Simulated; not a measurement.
# BN: the gap under uniform expansion and compression

BN, cubic, space group F4̄3m (No. 216), with a = 3.609 Å. The volume was set and the cell shape and atoms relaxed; bands by the unnamed code with r²SCAN. The gap is that between the band edges, searched over the whole zone.

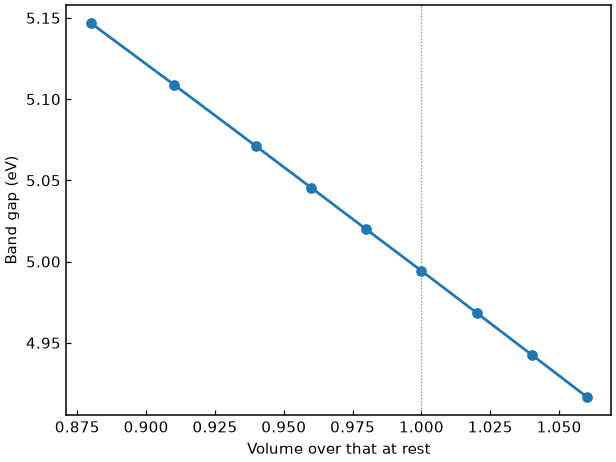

Around the cell at rest the gap narrows as the crystal expands: dE_g/d(ln V) is −1.3 eV, or 3 meV/GPa. Gaps from r²SCAN tend to fall short of measured ones. BN usually takes another structure.

Values given without a source come from calculations.

Measured cost of this study's runs, whether or not they are used above (unnamed code, r2SCAN, BN, 2 atoms, k-mesh 8×8×8, cutoff 500 eV), all on 4 threads of Arm Neoverse V2, shared host:

| run | dense mesh | runs | wall time |
| --- | --- | --- | --- |
| SCF | – | 10 | 0.41 to 0.91 s each |
| cell relaxation | – | 2 | 1.2 to 1.3 s each |
| SCF, dense-mesh levels and bands, from a saved state | 16×16×16 | 9 | 0.87 to 0.98 s each |
| SCF and states at listed k-points, from a saved state | – | 9 | 0.68 to 0.73 s each |

Each time is that of one step. Some steps read the files of earlier runs, which need not all be listed here.
